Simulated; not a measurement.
## Cu: single-point calculation

Cu (slab, 6 atoms in the cell), computed with DFT, PBE, plane waves, PAW, no spin polarisation.

The structure derives from a Materials Project entry.

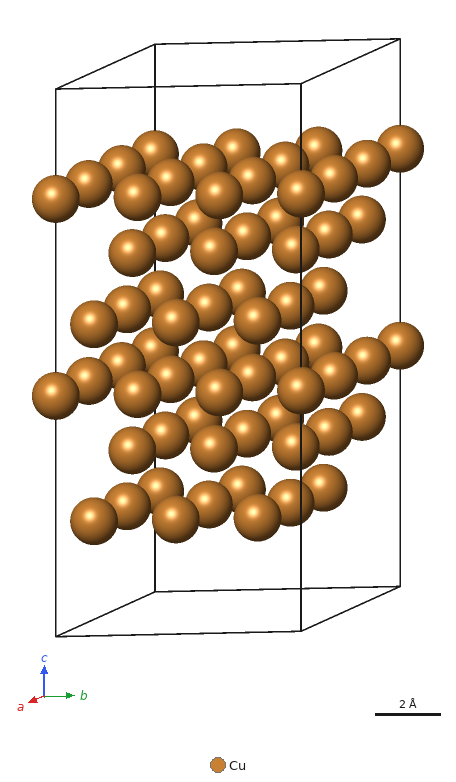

**Figure 1.** The structure (spheres-only view of the 3 × 3 repeat of the cell, with the vacuum cut short, seen slightly off an axis).

**The input**
```yaml
crystal:
  lattice:
    - [2.5666581864, 0.0, 0.0]
    - [-1.2833290932, 2.2227911922, 0.0]
    - [0.0, 0.0, 25.4783381679]
  atoms:
    - { symbol: Cu, position: [0.6666666667, 0.3333333333, 0.2950808057] }
    - { symbol: Cu, position: [0.3333333333, 0.6666666667, 0.3766433186] }
    - { symbol: Cu, position: [0.0, 0.0, 0.4586998583] }
    - { symbol: Cu, position: [0.6666666667, 0.3333333333, 0.5413001394] }
    - { symbol: Cu, position: [0.3333333333, 0.6666666667, 0.6233566803] }
    - { symbol: Cu, position: [0.0, 0.0, 0.7049191976] }
kpoints:
  mp_grid: { grid: [15, 15, 1] }
hamiltonian:
  xc: pbe
  pseudopotentials: { kind: paw, source: dft }
scf:
  occupations: { method: gaussian, width: 0.1 }
  algorithm: density_mixing
output:
  forces: true
  eigenvalues: true
efield:
  axis: 3
  dipole_correction: true
  ramp_width: 0.04
```

Machine: 4 threads of Arm Neoverse V1, 24 GiB of memory available, shared host.

Launched with:
```bash
dft run input.yaml --threads 4 --pin off --max-ram 8192MiB --backend cpu --events-out ev --progress --plain --runs-dir out
```

**Log**
```
Engine: dft, aarch64-unknown-linux-gnu
Pseudopotentials: kind: paw
Pseudopotential: Cu, paw, valence charge 19, recommended cutoff 700 eV (normal), Cu.paw
Functional definition: PBE
  parameter kappa = 0.804
  parameter beta = 0.06672455060314922
  exchange = pbe_x(kappa = kappa, mu = beta*pi^2/3)
  correlation = pbe_c(beta = beta)
Crystal: 6 atoms, lattice volume = 145.358 Å³
Basis set: ecut = 700 eV, 6205 PW (Γ), exchange–correlation on 48×48×450 points (8 copies of the dense FFT grid, shifted against one another)
Bands: 69, of which v1, the nominal top of the filled ones, is band 57 counted from 1 (56 counted from 0)
Symmetry: 6 space group operations
k-points: 27 of 225 (time reversal used)
Non-local potential: Cu, projectors of the file, l = 0: 3, l = 1: 3, l = 2: 3, l = 3: 1, l = 4: 1
PAW form: soft (Blöchl's): semilocal exchange-correlation on the pseudo side does not see the compensation charge
PAW one-centre angular grid: Cu, 590 points (default); XC on 64 Gauss nodes
Initial density: superposition of atomic densities (neutral atoms: chi_scale 0, normalization atom)
Initial wavefunctions: pseudopotential atomic-orbital guess
Functional: x = pbe(κ = 0.804, μ = 0.2195149727645171), c = pbe(β = 0.06672455060314922)
SCF iter   1: F=—  HF=-39754.746568 eV  |F-HF|=—  |Δ(HF+E_count)|=         —  Δρ=1.51e-1  dr2=2.40e1  ethr=3.10e-3  p=0.000 e·Å  D=7.67e-12 V/Å  ΔV_dip=-0.00 eV  dr2_dipole=2.25e-9  V_vac-E_F(+/−)=4.40/4.40 eV  ⟨swp⟩=7.4  Hψ=7660  notcnv=0  defer=37
efield: sawtooth ramp at fractional position 0.9800 (placed from the atoms, in the widest stretch of the axis that holds none; the zero of the levels goes with the place), width 0.0400; the density the first Hamiltonian is built on has a dipole p = 0.000 e·Å; the dipole correction subtracts the counter field D = 7.67e-12 V/Å, which shifts the + side's vacuum level by -0.00 eV against the − side's; the planar-averaged density in the ramp window peaks in size at 9.8e-6 e/Å³
preconditioner: auto → LDOS  [metal: Δε(μ)=0.009 eV  Ē_g=8.133 eV  σ=0.100 eV  W_gap=0.05  n_scr=20 (ndim 8)  ℏωp=25.0 eV  f_vac=0.479  D(μ)=3.19/eV (n_scr^D=16)  β→1.0]
SCF iter   2: F=—  HF=-39755.974931 eV  |F-HF|=—  |Δ(HF+E_count)|=    1.23e0  Δρ=1.65e-1  dr2=2.06e1  ethr=3.10e-3  p=-0.000 e·Å  D=-1.01e-4 V/Å  ΔV_dip=0.00 eV  dr2_dipole=1.66e-6  V_vac-E_F(+/−)=4.50/4.50 eV  ⟨swp⟩=3.9  Hψ=5060  notcnv=0  defer=133
SCF iter   3: F=—  HF=-39749.917307 eV  |F-HF|=—  |Δ(HF+E_count)|=    6.06e0  Δρ=1.99e-2  dr2=4.70e-1  ethr=3.10e-3  p=-0.000 e·Å  D=-3.23e-5 V/Å  ΔV_dip=0.00 eV  dr2_dipole=4.45e-7  V_vac-E_F(+/−)=4.84/4.84 eV  ⟨swp⟩=2.8  Hψ=4175  notcnv=0  defer=137
SCF iter   4: F=—  HF=-39749.870932 eV  |F-HF|=—  |Δ(HF+E_count)|=   4.64e-2  Δρ=1.24e-2  dr2=1.52e-1  ethr=4.12e-4  p=-0.000 e·Å  D=-2.19e-5 V/Å  ΔV_dip=0.00 eV  dr2_dipole=3.24e-8  V_vac-E_F(+/−)=4.78/4.78 eV  ⟨swp⟩=2.7  Hψ=3559  notcnv=0  defer=130
SCF iter   5: F=—  HF=-39749.842728 eV  |F-HF|=—  |Δ(HF+E_count)|=   2.82e-2  Δρ=2.20e-3  dr2=2.45e-2  ethr=1.33e-4  p=-0.000 e·Å  D=-1.49e-5 V/Å  ΔV_dip=0.00 eV  dr2_dipole=6.45e-8  V_vac-E_F(+/−)=4.82/4.82 eV  ⟨swp⟩=2.0  Hψ=2750  notcnv=0  defer=132
SCF iter   6: F=—  HF=-39749.841413 eV  |F-HF|=—  |Δ(HF+E_count)|=   1.31e-3  Δρ=1.52e-3  dr2=7.09e-3  ethr=2.15e-5  p=-0.000 e·Å  D=-8.13e-6 V/Å  ΔV_dip=0.00 eV  dr2_dipole=4.99e-9  V_vac-E_F(+/−)=4.80/4.80 eV  ⟨swp⟩=1.7  Hψ=1884  notcnv=0  defer=132
SCF iter   7: F=—  HF=-39749.840784 eV  |F-HF|=—  |Δ(HF+E_count)|=   6.29e-4  Δρ=5.34e-4  dr2=7.40e-4  ethr=6.22e-6  p=-0.000 e·Å  D=-1.58e-6 V/Å  ΔV_dip=0.00 eV  dr2_dipole=1.81e-9  V_vac-E_F(+/−)=4.80/4.80 eV  ⟨swp⟩=2.0  Hψ=2492  notcnv=0  defer=132
SCF iter   8: F=—  HF=-39749.840724 eV  |F-HF|=—  |Δ(HF+E_count)|=   6.03e-5  Δρ=1.42e-4  dr2=3.68e-5  ethr=6.49e-7  p=-0.000 e·Å  D=-3.77e-7 V/Å  ΔV_dip=0.00 eV  dr2_dipole=1.95e-11  V_vac-E_F(+/−)=4.80/4.80 eV  ⟨swp⟩=2.3  Hψ=2528  notcnv=0  defer=132
SCF iter   9: F=—  HF=-39749.840426 eV  |F-HF|=—  |Δ(HF+E_count)|=   2.98e-4  Δρ=3.47e-5  dr2=2.68e-6  ethr=3.23e-8  p=0.000 e·Å  D=2.03e-7 V/Å  ΔV_dip=-0.00 eV  dr2_dipole=9.51e-11  V_vac-E_F(+/−)=4.80/4.80 eV  ⟨swp⟩=2.0  Hψ=2631  notcnv=0  defer=132
SCF iter  10: F=—  HF=-39749.840426 eV  |F-HF|=—  |Δ(HF+E_count)|=   7.40e-8  Δρ=1.67e-5  dr2=3.89e-7  ethr=2.36e-9  p=-0.000 e·Å  D=-5.69e-7 V/Å  ΔV_dip=0.00 eV  dr2_dipole=5.88e-10  V_vac-E_F(+/−)=4.80/4.80 eV  ⟨swp⟩=2.1  Hψ=2615  notcnv=0  defer=132
SCF iter  11: F=-39749.840426 eV  HF=-39749.840426 eV  |F-HF|=1.67e-8  |Δ(HF+E_count)|=   4.46e-8  Δρ=4.29e-6  dr2=1.78e-8  ethr=8.77e-11  p=0.000 e·Å  D=7.19e-7 V/Å  ΔV_dip=-0.00 eV  dr2_dipole=7.04e-10  V_vac-E_F(+/−)=4.80/4.80 eV  ⟨swp⟩=13.3  Hψ=10245  notcnv=0
SCF 1 converged in 11 iterations: F = -39749.840426 eV  dr2 = 1.78e-8
  greatest PAW one-centre occupation: 0.996 electrons in one spin orbital (limit 2), on the Cu atom at site 3 (counted from 0), in its partial waves of l = 0
```

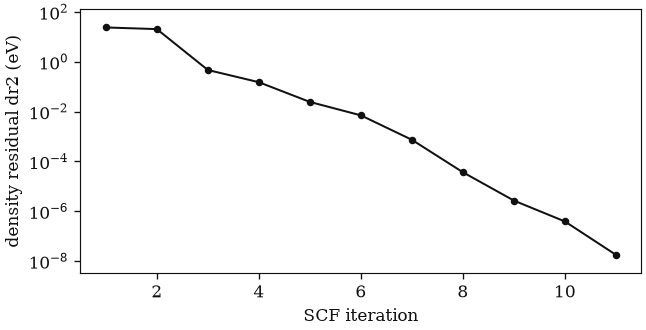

**Figure 2.** Convergence of the self-consistent field: density residual dr2 against the SCF iteration. The residual falls at every step.

```
SCF converged after 11 iterations
Free energy (F): -39749.840426 eV
Harris-Foulkes:  -39749.840426 eV  (|F-HF|=1.67e-8)
Internal energy: -39749.823327 eV  (E = F + TS)
E sigma→0 (E₀):  -39749.831876 eV
Entropy (-TS):   -0.017099 eV (-2.850 meV/atom)
Fermi energy:    5.931040 eV
Dipole field:    D = 0.000043 V/Å  (p = 0.000034 e·Å, saw-weighted, corrected)
Work function:   Φ+ = 4.8015 eV   Φ− = 4.8026 eV
Levels:          The Fermi level and band energies are counted from a zero that moves with the ramp; work functions are not
--- Per-component energies (eV) ---
  E_band       = -3375.040749
  E_kinetic    = 3360.960794
  E_local      = -257002.834819  (includes V_loc(G=0)·N_el)
  E_nonlocal   = 2903.452103
  E_hartree    = 124307.126879
  E_xc         = -794.107157
  E_vxc        = -1033.711818  (∫ρ·V_xc dr)
  E_paw        = -8643.059975  (= ΣΔE_a)
  E_vpaw       = -217.154549  (= ΣTr[D̂ρ^β])
  E_aug_tail   = 0.001688  (compensation charges beyond the density's cutoff)
  E_efield     = 0.000000  (sawtooth field / dipole correction)
  E_vefield    = 0.000000  (∫n·V_field dr)
  E_ewald      = 96118.637161
  E_smearing   = -0.017099  (= −TS)
  E_closure    = 0.000000  (closes the sum)
  Σ components = -39749.840426   (vs F -39749.840426, Δ=0.00e0)
--- Forces (eV/Å), atoms counted from 1 ---
  atom   1  Cu     0.00000000     0.00000000    -0.00038352
  atom   2  Cu     0.00000000    -0.00000000     0.00066108
  atom   3  Cu     0.00000000    -0.00000000     0.00016119
  atom   4  Cu     0.00000000     0.00000000    -0.00016065
  atom   5  Cu     0.00000000     0.00000000    -0.00065841
  atom   6  Cu    -0.00000000     0.00000000     0.00034550
  max |Σ_I F_I| component: 3.48e-5 eV/Å
--- Band table (eV; the first three rows and the last of 27) ---
  k-point 0: bands = ["-106.6349", "-106.6287", "-106.6015", "-106.6014", "-106.2949", "-106.2948", "-64.0345", "-64.0005", "-63.9685", "-63.9685", "-63.9642", "-63.9612", "-63.9612", "-63.9485", "-63.9345", "-63.9345", "-63.9343", "-63.9343", "-63.6525", "-63.6525", "-63.6524", "-63.6524", "-63.6250", "-63.6249", "-3.1826", "-2.5465", "-1.5370", "-0.3591", "0.5781", "0.8782", "2.8121", "2.8165", "2.9491", "2.9491", "2.9955", "2.9955", "3.0019", "3.0412", "3.0412", "3.0818", "3.0818", "3.1273", "3.3279", "3.3279", "3.3437", "3.3437", "3.6166", "3.7656", "3.7656", "3.8187", "3.8187", "3.9416", "3.9416", "4.1284", "4.1284", "4.3472", "4.3472", "4.3891", "4.3891", "5.1302", "5.6165", "10.1476", "10.3207", "11.3767", "11.5713", "13.3881", "13.7072", "16.0420", "16.4325"]
  k-point 1: bands = ["-106.6344", "-106.6283", "-106.6012", "-106.6011", "-106.2945", "-106.2944", "-64.0334", "-64.0004", "-63.9714", "-63.9695", "-63.9682", "-63.9620", "-63.9604", "-63.9493", "-63.9377", "-63.9373", "-63.9353", "-63.9352", "-63.6559", "-63.6558", "-63.6534", "-63.6533", "-63.6247", "-63.6246", "-3.0408", "-2.4077", "-1.4038", "-0.2344", "0.6889", "0.9722", "2.7435", "2.7618", "2.8997", "2.9375", "2.9925", "2.9982", "3.0141", "3.0282", "3.0902", "3.0916", "3.1254", "3.1297", "3.2800", "3.3322", "3.3654", "3.3867", "3.4284", "3.7172", "3.7234", "3.8299", "3.8309", "3.9447", "3.9939", "4.1293", "4.1465", "4.1881", "4.3474", "4.3909", "4.4226", "5.4503", "6.0056", "10.2445", "10.4530", "11.4904", "11.6979", "13.5202", "13.8217", "16.1734", "16.5525"]
  k-point 2: bands = ["-106.6331", "-106.6274", "-106.6001", "-106.6001", "-106.2935", "-106.2934", "-64.0304", "-64.0010", "-63.9800", "-63.9766", "-63.9723", "-63.9642", "-63.9600", "-63.9527", "-63.9470", "-63.9440", "-63.9377", "-63.9375", "-63.6653", "-63.6652", "-63.6558", "-63.6557", "-63.6237", "-63.6236", "-2.6216", "-1.9994", "-1.0156", "0.1217", "0.9981", "1.2328", "2.5615", "2.6499", "2.7420", "2.8051", "2.8750", "2.9510", "3.0701", "3.1092", "3.1340", "3.1381", "3.1755", "3.2305", "3.2439", "3.2677", "3.3133", "3.4490", "3.5041", "3.6326", "3.6885", "3.7669", "3.8367", "3.8625", "3.9549", "3.9698", "4.1302", "4.2597", "4.3473", "4.3957", "4.8639", "6.0729", "6.8355", "10.5348", "10.8500", "11.8436", "12.0783", "13.9163", "14.1685", "16.5660", "16.9114"]
  k-point 26: bands = ["-106.6216", "-106.6216", "-106.5920", "-106.5920", "-106.2851", "-106.2850", "-64.0294", "-64.0265", "-64.0265", "-64.0161", "-64.0004", "-64.0004", "-63.9886", "-63.9886", "-63.9717", "-63.9717", "-63.9606", "-63.9598", "-63.7072", "-63.7070", "-63.7066", "-63.7065", "-63.6162", "-63.6161", "1.9803", "1.9803", "2.0026", "2.0819", "2.0819", "2.0822", "2.1004", "2.1878", "2.1878", "2.3554", "2.3554", "2.7302", "2.7302", "2.8255", "2.8994", "3.2656", "3.2657", "3.3101", "3.3109", "3.6512", "3.6578", "3.6578", "3.8736", "3.8737", "4.2110", "4.2110", "4.2542", "4.3120", "4.3120", "4.3261", "9.2316", "9.2452", "9.2452", "9.6244", "9.6244", "10.1800", "10.3797", "11.0661", "11.0661", "11.3381", "12.2264", "12.2264", "13.7049", "13.7049", "14.7414"]
```

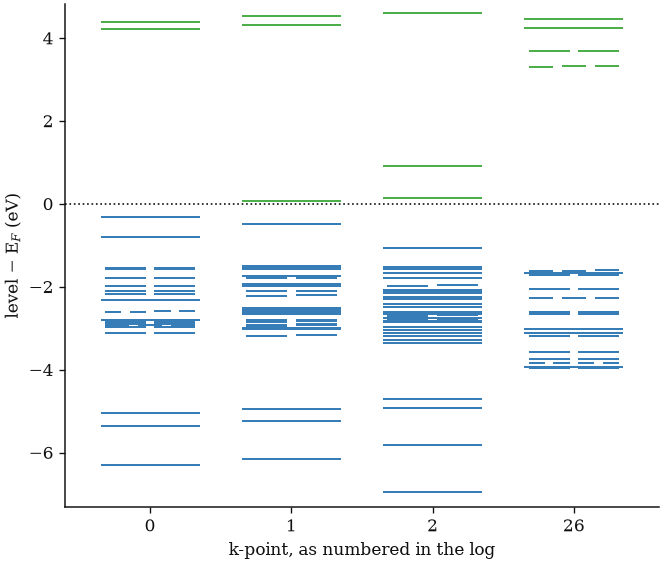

**Figure 3.** Kohn–Sham levels near the Fermi level (dotted) at the few k-points that the log prints; levels within 0.02 eV of each other stand side by side. The system is metallic on the full mesh.

**Results in brief**

- outcome: converged
- electrons treated: 114
- free energy: −39749.8404 eV
- Fermi energy: 5.931 eV
- gap on the k-point mesh: none (metallic)
- largest force (length of the vector): 0.001 eV/Å
- wall time: 19 s (CPU time 77 s)
- peak memory: 1 GiB

**Notes**

Settings chosen away from the usual ones: hamiltonian.pseudopotentials set to {"kind": "paw", "source": "dft"}; scf.algorithm set to density_mixing; basis.ecutwfc removed.
